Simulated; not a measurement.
# Bands by layer and vacuum level of monolayer T-MgI2, strain +2 %, part 2 of 2

Aim: the bands that angle-resolved photoemission would see on monolayer T-MgI2, strain +2 %, and the vacuum level. Spin–orbit coupling is left out of the bands unless a step names it.

DFT, PBEsol, plane-wave PAW, scalar-relativistic; PAW set soft_1.

So far, gap on the k-mesh (eV): step 2 (relaxing the atoms) 3.69.

### 3. Layer-resolved bands, DOS and potential

The main run: bands along the zone's path, the projected DOS and the planar potential.

Input file input.yaml:

```yaml
crystal:
  lattice:
    - [4.2228000002, 0.0, 0.0]
    - [-2.1114000001, 3.6570520753, 0.0]
    - [0.0, 0.0, 18.44]
  atoms:
    - { symbol: I, position: [0.3333333333, 0.6666666667, 0.5881152035] }
    - { symbol: Mg, position: [0.0, 0.0, 0.5] }
    - { symbol: I, position: [0.6666666667, 0.3333333333, 0.4118847965] }
kpoints:
  mp_grid: { grid: [6, 6, 1] }
scf:
  occupations: { method: fermi_dirac, width: 0.02 }
  n_extra_bands: 8
hamiltonian:
  xc: pbesol
  pseudopotentials: { kind: paw, paw: { folder: soft_1 }, xc_functional: pbe }
output:
  forces: true
  write_potential: true
  volumetric_format: []
  dos:
    projected: true
    de: 0.05
    e_range: [-30, 12]
    method: { smearing: { sigma: 0.12, scheme: gaussian } }
  eigenstates:
    kpoints:
      - [0.33333333, 0.33333333, 0.0]
      - [0.31666667, 0.31666667, 0.0]
      - [0.3, 0.3, 0.0]
      - [0.28333333, 0.28333333, 0.0]
      - [0.26666667, 0.26666667, 0.0]
      - [0.25, 0.25, 0.0]
      # [... 40 more points ...]
      - [0.36666667, 0.26666667, 0.0]
      - [0.35, 0.3, 0.0]
    e_range: [-8.0, 6.0]
    unfold:
      supercell_matrix: [[1, 0, 0], [0, 1, 0], [0, 0, 1]]
      layers:
        axis: 3
        edges: [0.194965, 0.433913, 0.467462, 0.532538, 0.566087, 0.805035]
```

The run is started by

```bash
$ dft run input.yaml --threads 4 --pin off --max-ram 11264MiB --backend cpu --events-out ev --progress --plain --runs-dir out
```

Numbers of over 12 decimals in the logs are rounded to 6 here.

The log of the run:

```text
[...]
Crystal: 3 atoms, lattice volume = 284.769 Å³
Basis set: ecut = 420 eV, 5503 PW (Γ), exchange–correlation on 60×60×250 points (8 copies of the dense FFT grid, shifted against one another)
Bands: 30, of which v1, the nominal top of the filled ones, is band 22 counted from 1 (21 counted from 0)
Symmetry: 12 space group operations
[...]
k-points: 7 of 36
[...]
SCF iter   7: F=-16779.979811 eV  HF=-16779.979811 eV  |F-HF|=1.57e-8  |Δ(HF+E_count)|=   4.40e-7  Δρ=1.86e-6  dr2=1.00e-8  ethr=2.27e-10  ⟨swp⟩=15.3  Hψ=1606  notcnv=0
SCF 1 converged in 7 iterations: F = -16779.979811 eV  dr2 = 1.00e-8
[...]
NSCF: frozen V_eff on 48 k-points
[...]
SCF converged after 7 iterations
Free energy (F): -16779.979811 eV
[...]
Internal energy: -16779.979811 eV  (E = F + TS)
E sigma→0 (E₀):  -16779.979811 eV
Fermi energy:    -0.679565 eV
[...]
--- Forces (eV/Å), atoms counted from 1 ---
  atom   1  I      0.00000000     0.00000000     0.04412821
  atom   2  Mg    -0.00000000    -0.00000000     0.00000000
  atom   3  I      0.00000000    -0.00000000    -0.04412821
  max |Σ_I F_I| component: 1.39e-17 eV/Å
--- Band table (eV; the first three rows and the last of 7) ---
  k-point 0: bands = [... 18 lower, -2.8321, -2.8321, -2.5228, -2.5228, 1.4865, 2.2666, 3.6875, 3.7879, ... 4 higher]
  k-point 1: bands = [... 18 lower, -3.2259, -3.1192, -2.8221, -2.5814, 2.1400, 2.9206, 3.6292, 3.8166, ... 4 higher]
  k-point 2: bands = [... 18 lower, -3.8349, -3.5288, -2.8955, -2.7879, 1.5698, 3.0237, 3.6643, 4.6445, ... 4 higher]
  k-point 6: bands = [... 18 lower, -4.8603, -4.2697, -3.1007, -3.1007, 2.0974, 4.1981, 4.1981, 5.3045, ... 4 higher]
```

Elapsed: 11 s, on 4 threads of Intel Xeon at 2.50GHz (Skylake/Cascade Lake), shared host; peak memory 0.63 GiB; 40 s of CPU time.

Numbers from this step:

```yaml
free_energy: -16779.9798 eV
fermi_energy: -0.6796 eV
zero_of_energy: valence-band maximum
share_of_occupied_states_in_no_projected_shell: 0.0139 of the occupied states in the window
```

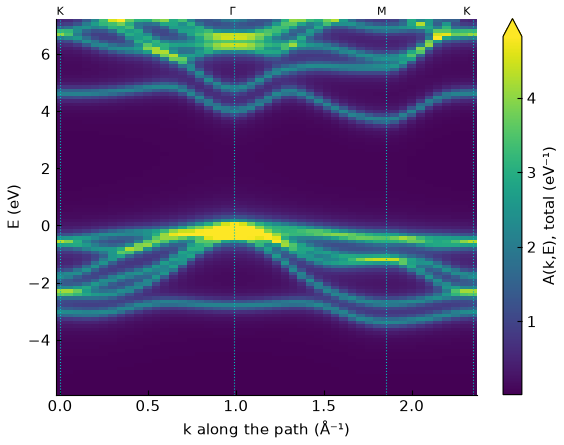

A(k,E), total over k along the path and E. Zero: valence-band maximum.

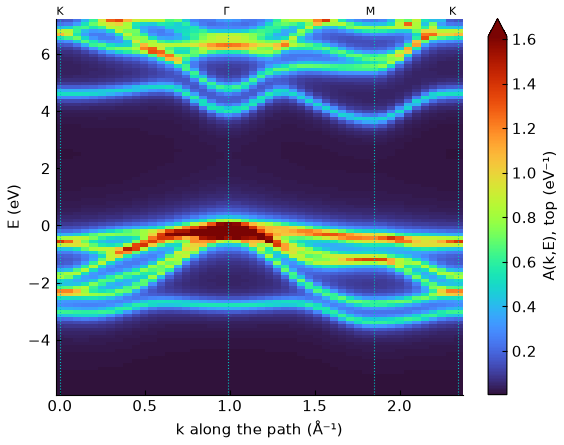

A(k,E), top over k along the path and E. Zero: valence-band maximum.

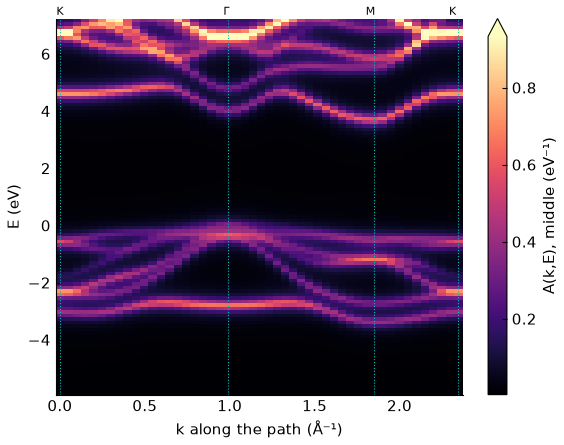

A(k,E), middle over k along the path and E. Zero: valence-band maximum.

Peaks of A(k,E) at the labelled points: for each region the eleven nearest the zero at most, each over 6 % of that point's highest, and the highest may be left out; weight and spread sum the levels within three half widths or 0.3 eV, so near peaks share levels. Peaks of the spectral function, the first 40 of 62 rows:

```
point  weight on  E (eV)  A (1/eV)  weight near the peak  rms spread of levels (eV)
    K      total   -3.04     2.353                     1                          0
    K      total   -2.34     4.498                     2                          0
    K      total   -1.76     2.478                     1                          0
    K      total   -0.58     4.321                     2                          0
    K      total    4.62     2.155                     1                          0
    K      total    6.72     4.296                     2                          0
    K        top   -3.04     0.631                 0.265                          0
    K        top   -2.34     1.307                 0.577                          0
    K        top   -1.76     0.882                 0.367                          0
    K        top   -0.58     1.392                 0.644                          0
    K        top    4.62     0.531                 0.246                          0
    K        top    6.72     1.159                 0.538                          0
    K     middle   -3.04     0.418                  0.18                          0
    K     middle   -2.34     0.796                 0.363                          0
    K     middle   -1.78     0.142                 0.037                          0
    K     middle   -0.58     0.566                 0.262                          0
    K     middle    4.62     0.746                 0.348                          0
    K     middle    6.72     1.272                 0.595                          0
    Γ      total    -2.8     2.163                     1                          0
    Γ      total   -0.32     6.434                     5                      0.175
    Γ      total   -0.02     5.345                     5                      0.175
    Γ      total       4     2.245                     1                          0
    Γ      total    4.78     2.285                     1                          0
    Γ      total    6.28     4.523                     4                      0.188
    Γ      total    6.62     5.018                     4                      0.188
    Γ        top    -2.8     0.551                 0.254                          0
    Γ        top   -0.32     2.122                 1.681                      0.175
    Γ        top   -0.02     1.865                 1.681                      0.175
    Γ        top       4     0.592                 0.263                          0
    Γ        top    4.78     0.632                 0.278                          0
    Γ        top    6.28     1.268                 0.945                      0.179
    Γ        top    6.62     0.969                 0.945                      0.179
    Γ     middle    -2.8     0.662                  0.31                          0
    Γ     middle   -0.34     0.618                 0.432                      0.169
    Γ     middle   -0.04     0.375                 0.432                      0.169
    Γ     middle       4     0.379                  0.17                          0
    Γ     middle    4.78     0.321                 0.139                          0
    Γ     middle    6.62     1.534                 0.779                      0.106
    M      total   -3.38      2.26                     1                          0
    M      total   -2.72     2.288                     1                          0
```

The DOS has structure finer than the step of the table below, so its rows give means over 1 eV, whole bins alone (the curve runs from -13.5 to 7.47 eV). Peaks (eV: height): total -11.0: 9.18, -0.6: 7.96, -0.3: 8.78, 6.2: 7.95; I 5p -2.4: 3.50, -1.2: 6.16, -0.6: 7.79, -0.3: 8.70; I 5s -11.0: 9.08; Mg 3s -3.1: 0.915, 4.1: 0.732, 4.4: 1.56, 4.7: 1.27; Mg 3p* 5.5: 2.89, 6.2: 7.52, 6.8: 5.29, 7.4: 7.54.

* holds the states left over by the projection beside any projected weight of its own. DOS against E, zero at the valence-band maximum; means over each step; values in states/eV/cell:

```csv
E (eV),total,I 5p,I 5s,Mg 3s,Mg 3p*
-13,0,0,0,0,0
-12,0.458,0.00395,0.384,0.0698,2.0e-4
-11,3.54,0.0191,3.44,0.0792,0.00517
-10,0,0,0,0,0
-9,0,0,0,0,0
-8,0,0,0,0,0
-7,0,0,0,0,0
-6,0,0,0,0,0
-5,0,0,0,0,0
-4,0.0227,0.0165,2.4e-4,0.00582,1.5e-4
-3,2.56,1.99,0.0801,0.463,0.0297
-2,2.18,2.09,0.00638,0.0170,0.0673
-1,4.38,4.26,0.00760,0.0156,0.0923
0,2.85,2.82,5.5e-4,8.5e-4,0.0281
1,0,0,0,0,0
2,0,0,0,0,0
3,0.00688,0.00150,8.0e-5,0.00395,0.00134
4,1.14,0.270,0.0234,0.591,0.253
5,1.33,0.226,0.0382,0.453,0.608
6,3.32,0.0785,0.00805,0.0926,3.14
```

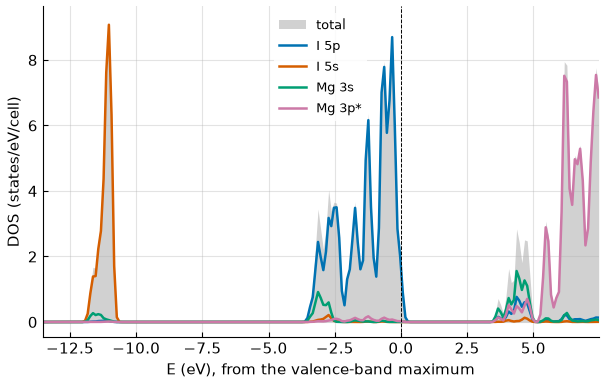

DOS against E.

This run's widths, added to any smearing of the DOS itself: Gaussian 0.6 eV, Lorentzian 0.1 eV plus 0.05 an eV of depth. Table of intensity by binding energy, zero at the valence-band maximum; values in % of the maximum within 13 eV:

| binding energy (eV) | 21.2 eV | 100 eV | 1486.7 eV | 5950 eV |
| --- | --- | --- | --- | --- |
| -1 | 1.52 | 0.929 | 1.60 | 1.63 |
| 0 | 48.0 | 24.5 | 48.0 | 48.0 |
| 1 | 70.6 | 37.0 | 70.8 | 70.8 |
| 2 | 37.6 | 21.2 | 38.1 | 38.2 |
| 3 | 33.8 | 30.1 | 37.1 | 37.2 |
| 4 | 2.82 | 2.76 | 3.23 | 3.32 |
| 5 | 0.678 | 0.946 | 0.990 | 1.14 |
| 6 | 0.345 | 0.874 | 0.753 | 0.966 |
| 7 | 0.214 | 1.12 | 0.829 | 1.16 |
| 8 | 0.147 | 1.80 | 1.21 | 1.79 |
| 9 | 0.107 | 3.81 | 2.44 | 3.71 |
| 10 | - | 14.7 | 9.21 | 14.2 |
| 11 | - | 96.1 | 60.0 | 92.7 |
| 12 | - | 30.3 | 18.6 | 28.6 |
| 13 | - | 5.45 | 3.39 | 5.19 |

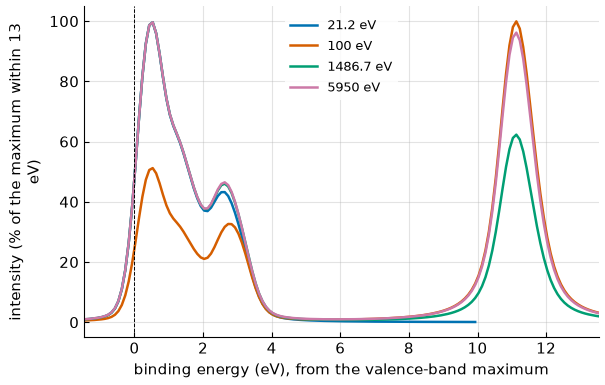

Intensity, plotted against binding energy.

Maxima picked by a test of local sharpness, so broad peaks and shoulders can be missing; peaks within 0.45 eV of a curve's cut are left out. Valence peaks, by row:

```
photon energy (eV)  binding energy (eV)  height (% of the maximum within 13 eV)  main shell  its share (%)
              21.2                2.607                                   43.38        I 5p          99.26
              21.2               0.5068                                     100        I 5p          99.97
               100                11.11                                     100        I 5s          98.05
               100                2.757                                   32.75        I 5p          62.39
               100               0.5068                                   51.35        I 5p          96.94
              1487                11.11                                   62.37        I 5s          98.94
              1487                2.607                                   46.06        I 5p          93.22
              1487               0.5068                                     100        I 5p          99.68
              5950                11.11                                   96.31        I 5s          99.47
              5950                2.607                                   46.52        I 5p          92.23
              5950               0.5068                                     100        I 5p           99.6
```

From the valence-band maximum. Planar mean, electrostatic potential against z:

```
z (Å)  planar mean, electrostatic potential (eV)
    0                                       6.57
    1                                       6.57
    2                                       6.57
    3                                       6.57
    4                                       6.57
    5                                       6.55
    6                                       6.11
    7                                      -1.33
    8                                      -3.87
    9                                      -4.16
   10                                      -1.41
   11                                      -3.30
   12                                       4.86
   13                                       6.49
   14                                       6.57
   15                                       6.57
   16                                       6.57
   17                                       6.57
   18                                       6.57
```

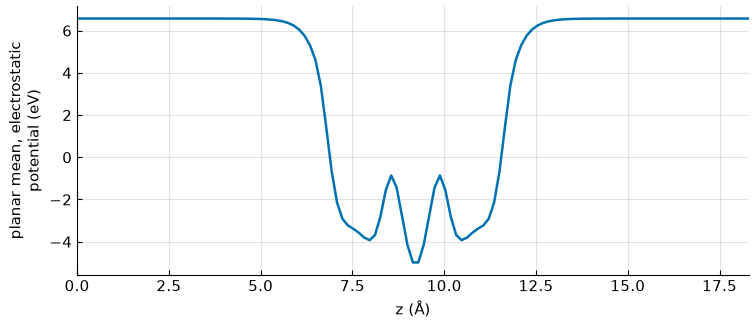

Planar mean, electrostatic potential against z.

The intensity, Mg L2,3 has structure finer than the step of the table below, so its rows give means over 1 eV, whole bins alone (the curve runs from -13.5 to 1.47 eV). Peaks (eV: height): -11.4: 20.9, -3.0: 99.7.

Shapes are the site's partial DOS without matrix elements, which overweights lines from ligand s bands. The intensity, Mg L2,3 by emission energy less the core level's binding energy, zero at the valence-band maximum; means over each step:

| emission energy less the core level's binding energy (eV) | intensity, Mg L2,3 (% of the unpolarised maximum) |
| --- | --- |
| -13 | 1.49 |
| -12 | 11.5 |
| -11 | 12.7 |
| -10 | 1.77 |
| -9 | 0.560 |
| -8 | 0.335 |
| -7 | 0.294 |
| -6 | 0.374 |
| -5 | 0.767 |
| -4 | 9.09 |
| -3 | 74.7 |
| -2 | 10.9 |
| -1 | 3.77 |
| 0 | 0.812 |

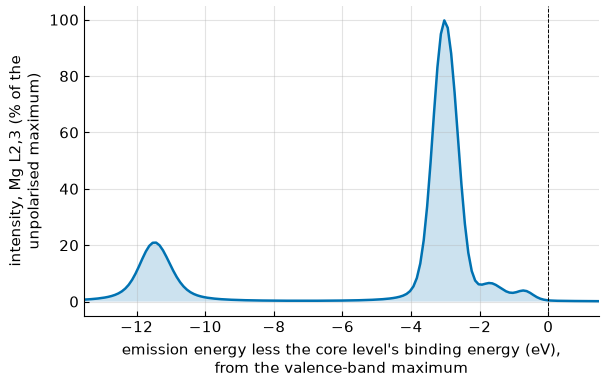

Intensity, Mg L2,3 against emission energy less the core level's binding energy.

Sums over each group's atoms; left-over states aren't shared out by site. Site centres, by row:

```csv
group,element,shell,occupied states,centre of occupied part (eV),centre up to the window's top (eV)
layer 1,I,5s,1.959,-10.95,-10.66
layer 1,I,5p,5.604,-1.336,-0.9826
layer 2,Mg,3s,0.6508,-4.862,1.257
layer 3,I,5s,1.959,-10.95,-10.66
layer 3,I,5p,5.604,-1.336,-0.9826
```

Shapes are the site's partial DOS without matrix elements, which overweights lines from ligand s bands. Emission peaks, by row:

```csv
line,energy (eV),height (%)
"Mg L2,3",-11.46,21.03
"Mg L2,3",-3.007,100
"Mg L2,3",-1.707,6.608
```

The spectra weight each projected shell by its atomic cross section (Dirac–Hartree–Slater) and angular factor, for linear light with the analyser at 30° from the polarisation. Broadening, on top of any smearing of the DOS itself: a Gaussian of 0.6 eV and a Lorentzian of 0.1 eV plus 0.05 times the binding energy (full widths), Fermi edge at 20 K. Each atom is damped by exp[−depth/(λ cos θ)], θ = 30° from the normal, λ from the universal curve. Curves are cut 10 eV under the photon energy, above any shell that the free atom's threshold puts out of reach, or at the lower edge of the window: 10 eV at 21.2 eV, 13.6 eV at 100 eV, 13.6 eV at 1486.7 eV and 13.6 eV at 5950 eV. A star in tables and legends marks shells that hold the states left over by the projection (1.4 % of the filled ones), a stand-in for orbitals that the files don't project on. Dipole terms alone, which is rough above 3 keV; no background, satellites or final-state effects.

How the area divides among the shells (%):

| shell | 21.2 eV | 100 eV | 1486.7 eV | 5950 eV |
| --- | --- | --- | --- | --- |
| I 5s | 0.0 | 56.3 | 32.0 | 42.3 |
| I 5p | 99.7 | 37.1 | 67.0 | 57.2 |
| Mg 3s | 0.3 | 5.7 | 1.0 | 0.5 |

Cross sections used, in Mb an electron:

```
shell  21.2 eV  100 eV  1486.7 eV  5950 eV
 I 5s        -   0.046     9.6e-4   7.1e-5
 I 5p      1.9   0.024     7.5e-4   3.8e-5
Mg 3s     0.12   0.029     1.8e-4   4.8e-6
```

Regions along c: top from 10.4 to 14.8 Å, middle from 8.6 to 9.8 Å.

States with weight above 0.08 nearest the zero at K of the zone, within the window kept, -3.4 to 7.2 eV (levels that the program groups as degenerate share a row):

```csv
E (eV),"weight, total","weight, top","weight, middle"
-3.04,1.00,0.27,0.18
-2.34,2.00,0.58,0.36
-1.75,1.00,0.37,0.04
-0.58,2.00,0.64,0.26
4.62,1.00,0.25,0.35
6.72,2.00,0.54,0.59
```

States with weight above 0.08 nearest the zero at Γ of the zone, within the window kept, -3.4 to 7.2 eV (levels that the program groups as degenerate share a row):

```csv
E (eV),"weight, total","weight, top","weight, middle"
-2.80,1.00,0.25,0.31
-0.42,1.00,0.30,0.13
-0.31,2.00,0.67,0.18
0.00,2.00,0.71,0.12
4.01,1.00,0.26,0.17
4.79,1.00,0.28,0.14
6.21,1.00,0.25,0.04
6.31,1.00,0.34,0.04
6.63,2.00,0.35,0.71
```

States with weight above 0.08 nearest the zero at M of the zone, within the window kept, -3.4 to 7.2 eV (levels that the program groups as degenerate share a row):

```
E (eV)  weight, total  weight, top  weight, middle
 -3.38           1.00         0.27            0.18
 -2.72           1.00         0.31            0.14
 -1.18           1.00         0.31            0.17
 -1.17           1.00         0.31            0.13
 -0.53           1.00         0.30            0.17
 -0.38           1.00         0.37            0.03
  3.69           1.00         0.22            0.29
  5.52           1.00         0.30            0.13
  5.87           1.00         0.29            0.23
  6.89           1.00         0.34            0.14
```

The largest force component on a free atom is 0.044 eV/Å, a little over the usual target of 0.03 eV/Å.

### 4. Summary of results

| Item | Value |
| --- | --- |
| ionisation potential | 6.57 eV |
| electron affinity (Kohn–Sham) | 2.88 eV |

What this shows: The valence top of monolayer T-MgI2, strain +2 % lies 6.57 eV below the vacuum and the lowest empty level 2.88 eV. The gap on the path is indirect, from a point between K and Γ to M. At 21.2 eV the valence spectrum has its highest listed peaks within 9.55 eV at 0.5 eV (I 5p) and 2.6 eV (I 5p). At 1486.7 eV the valence spectrum has its highest listed peaks within 13 eV at 0.5 eV (I 5p), 2.6 eV (I 5p) and 11.1 eV (I 5s). The shell named is the one with most of the intensity, cross sections included, not always the one with most states there. In the main run, from 1486.7 eV towards hard X-rays the I 5s share grows by 10 points, as its cross section falls more slowly with photon energy than those of the shells it gains on. The strain counts from the parent's lattice, not from this functional's own. Spin–orbit coupling is left out, which matters for the heavy atoms here. The affinity uses the Kohn–Sham gap, which is too small, so the true affinity is lower and the true ionisation potential usually higher.

[Logs are printed without paths, hosts, clocks, repeated set-up lines and the standing remarks that a program may print on its own settings, such as how far it seeks lower states.]

[Hosts, paths, dates, database ids (printed as entryN), source tags and the programs' standing remarks are cut or masked in the printed files.]

[Maps of the electrostatic potential energy from the program leave out the sawtooth potential of an applied field or a dipole correction, so their vacuum need not be flat; work functions include it.]
